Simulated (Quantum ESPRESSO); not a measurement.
# XANES of TiSe at the Ti K edge

TiSe (space group Pnma, No. 62), a = 6.462 Å, b = 3.494 Å and c = 6.222 Å. Nearest to the absorbing atom are six Se at 2.52 to 2.78 Å and two Ti at 2.94 Å. Quantum ESPRESSO's XSpectra gave the spectrum, with LDA and dipole transitions into the empty bands. One of the 16 atoms of the repeated cell carries a core hole, and the excited electron sits in the lowest empty state. The lines are broadened by a Lorentzian of 0.47 eV half width that widens to 1.75 eV at 25 eV.

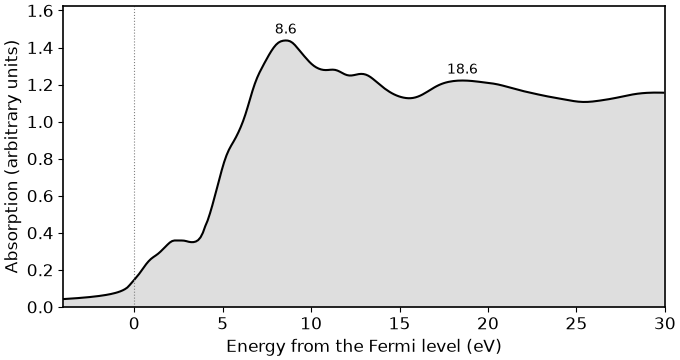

## Read from the plot

1. At what energy does the curve first reach half of its greatest height?
2. At what energy does the absorption peak in the range shown?
3. Which states does this edge probe?

## Answers

1. At about 4.9 eV.
2. 8.6 eV above the Fermi level.
3. The dipole rule lets the 1s electron go into empty p states of the Ti atom alone.

Quadrupole transitions into the 3d states, which add to the pre-edge, are left out. The cell is small for a core hole: its images are 7.0 Å away.

Values given without a source come from calculations.

Wall times of the underlying runs (LDA, TiSe, cutoff 40 Ry), all on 4 MPI ranks of Arm Neoverse V1, shared host:

| program | run | atoms | k-mesh | core hole | wall time |
| --- | --- | --- | --- | --- | --- |
| Quantum ESPRESSO's pw.x | SCF | 8 | 4×8×5 | – | 52 s |
| Quantum ESPRESSO's pw.x | SCF | 16 | 5×5×5 | XCH | 4.3 min |
| Quantum ESPRESSO's xspectra.x | absorption spectrum | 16 | 5×5×5 | XCH | 9.9 min |

Each time is that of one step. Some steps read the files of earlier runs, which need not all be listed here.

[This study's Quantum ESPRESSO runs used version 7.5.]
